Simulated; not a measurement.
Single-point calculation, with input and output: CH$_{5}$OSi

The run: single-point calculation of CH$_{5}$OSi, multiplicity 2, SMILES [CH2][SiH2]O. Method and program: UKS PBE0-D4/def2-TZVPP.

The geometry comes from this level: PBE0-D4/def2-TZVP.

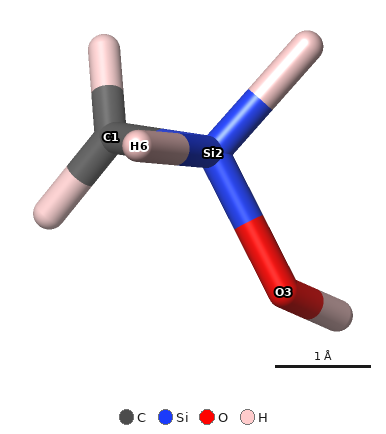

*The structure as given in the input (stick view, seen at a tilt; atoms are numbered from 1 in the order of the input).*

Input file:
```yaml
crystal:
  periodic: [false, false, false]
  atoms:
    - {symbol: C, position_ang: [-0.861528, 0.517820, -0.791352]}
    - {symbol: Si, position_ang: [0.653968, -0.005157, 0.111133]}
    - {symbol: O, position_ang: [0.302834, -0.724415, 1.554445]}
    - {symbol: H, position_ang: [-0.970839, 0.416758, -1.867023]}
    - {symbol: H, position_ang: [-1.703063, 0.991524, -0.293315]}
    - {symbol: H, position_ang: [1.495578, 1.161108, 0.480616]}
    - {symbol: H, position_ang: [1.431000, -0.912302, -0.779760]}
    - {symbol: H, position_ang: [-0.255850, -1.502336, 1.529357]}
basis:
  gaussian: {orbitals: def2-TZVPP}
magnetization: {spin_polarized: true, initial_magnetization: 1}
hamiltonian: {xc: pbe0, dispersion: d4}
output: {orbitals: {seedname: orbitals}}
```

Output:
```
Functional definition: PBE0
  name "PBE0"
  cite "Adamo & Barone, J. Chem. Phys. 110, 6158 (1999) doi:10.1063/1.478522"
  cite "Perdew, Burke & Ernzerhof, Phys. Rev. Lett. 77, 3865 (1996) doi:10.1103/PhysRevLett.77.3865"
  parent pbe
  parameter a = 0.25
  parameter kappa = 0.804
  parameter beta = 0.06672455060314922
  exchange = (1 - a)*pbe_x(kappa = kappa, mu = beta*pi^2/3) + a*exact_x
  correlation = pbe_c(beta = beta)
917 factors; their error is unknown
mean field evaluation 1: about -11030.9551 eV, gradient 4.2e1 eV
mean field evaluation 2: about -11024.3714 eV, gradient 5.9e1 eV
mean field evaluation 4: about -11037.4053 eV, gradient 2.6e0 eV
mean field evaluation 8: about -11037.4374 eV, gradient 3.1e-2 eV
mean field evaluation 16: about -11037.4572 eV, gradient 3.7e-5 eV
mean field -11037.45721482 eV, -405.6190711876 hartree, gradient 8.5e-6 eV, S^2 0.754435; 0 other end points of the search recorded, 0 dependent functions left out
reference -11037.45724317 eV, -405.6190722293 hartree; 17, 16 occupied and 157, 158 virtual orbitals, 917 factors
Total energy: -11037.55546205 eV, -405.6226817065 hartree
```

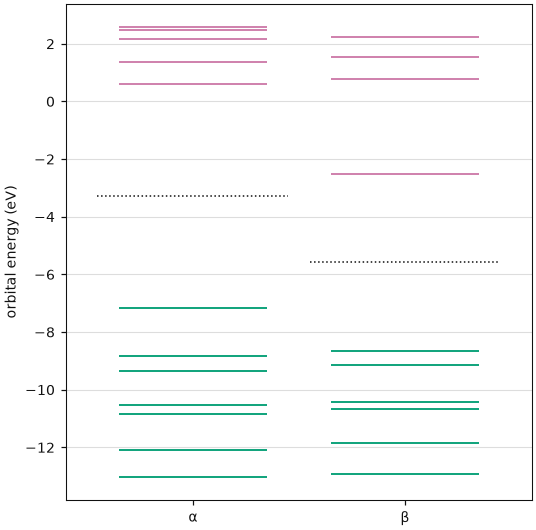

*Orbital energies near the frontier for α and β spins; the dotted line parts filled from empty levels, and levels within 0.02 eV of each other stand side by side.*

α: highest filled −7.15 eV, lowest empty 0.60 eV, 7.75 eV apart; β: highest filled −8.65 eV, lowest empty −2.50 eV, 6.15 eV apart.

Summary:

- outcome: converged
- total energy: −11037.5555 eV
- mean-field energy: −11037.4572 eV
- dispersion energy: −0.0982 eV
- ⟨S²⟩: 0.754
- SCF solution under orbital rotations: stable
- HOMO (either spin): −7.15 eV
- LUMO (either spin): −2.50 eV
- hardware: 2 CPU threads, shared host
- wall time: 3 s (CPU time 5.5 s)
- peak memory: 0.39 GiB
